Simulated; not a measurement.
# CH2NO: geometry optimisation, by script

Wanted for CH2NO: a geometry optimisation. SMILES: N[C]=O.

Program: an electronic-structure code, driven from Python. Level of theory: MP2/6-31G*. These are calculated values, not measurements.

**Measured values to compare with.**

“Unveiling gas phase H2NCO radical: Laboratory rotational spectroscopy and interstellar search toward IRAS 16293-2422”, 2024, arxiv:2406.01796 reports, for the gas of CH2NO: rotational constant 10256.9 ± 0.00049 MHz.

The runs below are set against these values where they give the same quantity.

### 1 The system

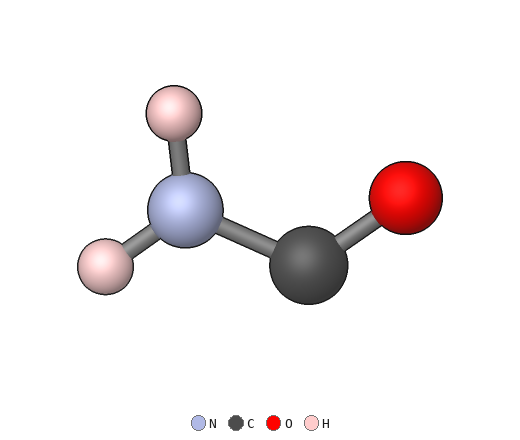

The structure that the script starts from, seen from a chosen angle (nitrogen light blue, carbon dark grey, oxygen red, hydrogen pink).

The script holds or builds the structure itself.

### 2 Script

opt_ch2no.py reads:

```python
"""Relax the CH2NO molecule."""

import itertools
import warnings

import dft
from ase.data import atomic_numbers, covalent_radii
import numpy as np


def main() -> None:
    warnings.simplefilter("ignore", dft.DeckWarning)

    geometry_ang = [
        ("N", (-0.5313, -0.0308, 0.0063)),
        ("C", (0.8018, -0.5057, 0.1629)),
        ("O", (1.7778, 0.2547, -0.0682)),
        ("H", (-0.7142, 0.9503, -0.301)),
        ("H", (-1.3342, -0.6684, 0.2001)),
    ]
    mol = dft.Crystal.molecule()
    for symbol, xyz in geometry_ang:
        mol = mol.atom(symbol, xyz)

    job = (
        mol.calculation()
        .basis(gaussian="6-31G*")
        .correlation("MP2")
        .spin("collinear", total=1)
    )
    symbols = [site.symbol for site in mol.cartesian_sites]
    start = np.array([site.position_ang for site in mol.cartesian_sites], dtype=float)
    def progress(event):
        if event["event"] == "relax_step":
            row = event["data"]
            print(f"step {row['step']:3d}  E = {row['lagrangian_ev']:.6f} eV  largest force component {row['allowed_force_max_ev_ang']:.4f} eV/A")


    data = job.relax(force_tolerance=0.02, max_steps=100).session().plan().execute(on_event=progress).report
    end = np.array(data["positions_ang"])

    print(f"E = {data['free_energy_ev']:.6f} eV = {data['free_energy_ev'] / 27.211386246:.7f} Ha")
    print("converged:", data["converged"], " doubts:", data["published_state_doubts"] or "none")

    # pairs closer than 1.2 times the sum of covalent radii, before or after
    radius = [covalent_radii[atomic_numbers[s]] for s in symbols]
    span = lambda where, i, j: np.linalg.norm(where[i] - where[j])
    bonded = [(i, j) for i, j in itertools.combinations(range(len(symbols)), 2) if min(span(start, i, j), span(end, i, j)) < 1.2 * (radius[i] + radius[j])]
    print("pair        before    after (A)")
    for i, j in bonded:
        print(f"{symbols[i]}{i}-{symbols[j]}{j}".ljust(10), f"{span(start, i, j):8.4f} {span(end, i, j):8.4f}")
    with open("ch2no_opt.xyz", "w") as handle:
        handle.write(f"{len(symbols)}\nrelaxed CH2NO\n")
        handle.writelines(f"{s:2s} {x:11.6f} {y:11.6f} {z:11.6f}\n" for s, (x, y, z) in zip(symbols, end))


if __name__ == "__main__":
    main()
```

### 3 Running it

Started as:

```
$ python opt_ch2no.py
```

What it wrote:

```text
step   1  E = -4591.624134 eV  largest force component 4.7385 eV/A
step   2  E = -4591.925390 eV  largest force component 1.1702 eV/A
step   3  E = -4591.956150 eV  largest force component 0.1369 eV/A
step   4  E = -4591.958541 eV  largest force component 0.0607 eV/A
step   5  E = -4591.959285 eV  largest force component 0.0199 eV/A
E = -4591.959285 eV = -168.7513912 Ha
converged: True  doubts: none
pair        before    after (A)
N0-C1        1.4238   1.3493
N0-H3        1.0442   1.0144
N0-H4        1.0434   1.0072
C1-O2        1.2586   1.2087
```

It took 5.5 s on 1 thread of Intel Xeon Platinum 8375C at 2.90GHz (Ice Lake), shared host; peak memory 0.2 GiB.

It wrote ch2no_opt.xyz:

```xyz
5
relaxed CH2NO
N    -0.520902   -0.024911    0.004551
C     0.759361   -0.429190    0.138745
O     1.777676    0.194140   -0.049299
H    -0.738354    0.920534   -0.291876
H    -1.277881   -0.660472    0.197980
```

Lines on the test bed's own set-up are left out of the output.

### 4 What the engine kept of the run

From the engine's report, whether the script printed it or not:

| item | value |
| --- | --- |
| SCF cycles in all | 83 |
| orbitals (without the frozen core) | 46 |
| total energy (eV) | -4591.95929 |

### 5 The relaxation, step by step

Step by step:

```
step  E - E(step 1) (eV)  largest force component (eV/Å)
   1              0.0000                          4.7385
   2             -0.3013                          1.1702
   3             -0.3320                          0.1369
   4             -0.3344                          0.0607
   5             -0.3352                          0.0199
```

Step 1 is the start.

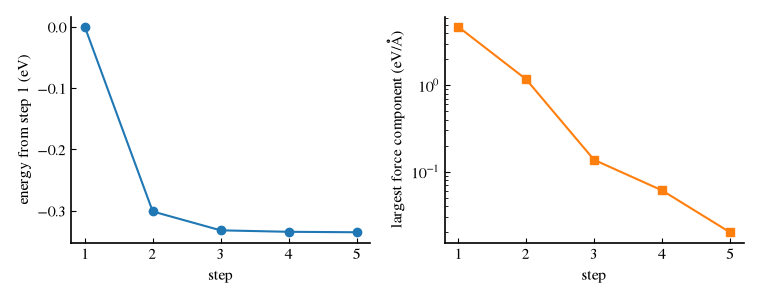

Energy and largest force along the relaxation.

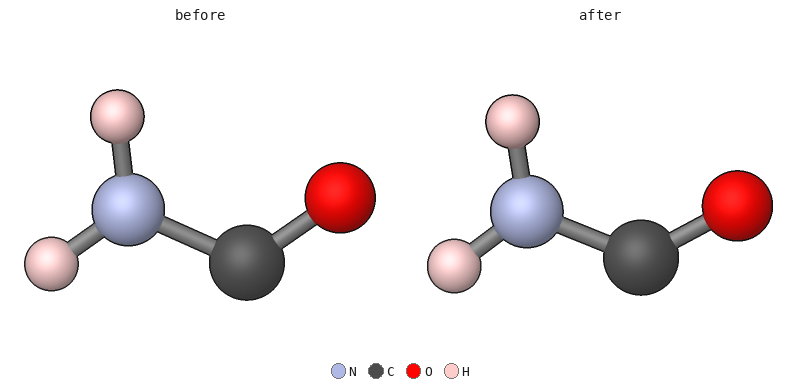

The structure before (left) and after (right) the relaxation, drawn at the same scale.

Before: Bond lengths: N1–C2 1.424 Å, C2–O3 1.259 Å, N1–H4 1.044 Å, N1–H5 1.043 Å. Angles: N1–C2–O3 120.3°, C2–N1–H4 120.6°, C2–N1–H5 119.8°, H4–N1–H5 119.6°.

After: Bond lengths: N1–C2 1.349 Å, C2–O3 1.209 Å, N1–H4 1.014 Å, N1–H5 1.007 Å. Angles: N1–C2–O3 129.0°, C2–N1–H4 120.8°, C2–N1–H5 120.3°, H4–N1–H5 118.9°.

### 6 Summary of results

| quantity | value |
| --- | --- |
| total energy | -4591.9593 eV |
| dipole moment | 3.60 D |
| <S²> of the mean field (pure state) | 0.761 (0.75) |
| moves of the relaxation | 4 |
| energy gained | 0.335 eV |
| last largest force component | 0.0199 eV/Å |

**Reading.** The relaxed geometry gives a rotational constant C of 10157 MHz for the commonest isotopes; measured is 10256.9 MHz (“Unveiling gas phase H2NCO radical: Laboratory rotational spectroscopy and interstellar search toward IRAS 16293-2422”, 2024, arxiv:2406.01796), a miss of -1.0 %. Ground-state constants hold zero-point motion. After 4 moves the largest shift is 0.091 Å, of atom 2 (C). What to keep in mind:
- The end point is the stationary point reached from this start; no frequency run checks that it is a minimum, and the basis set is modest.
- The species is open-shell (spin multiplicity 2).
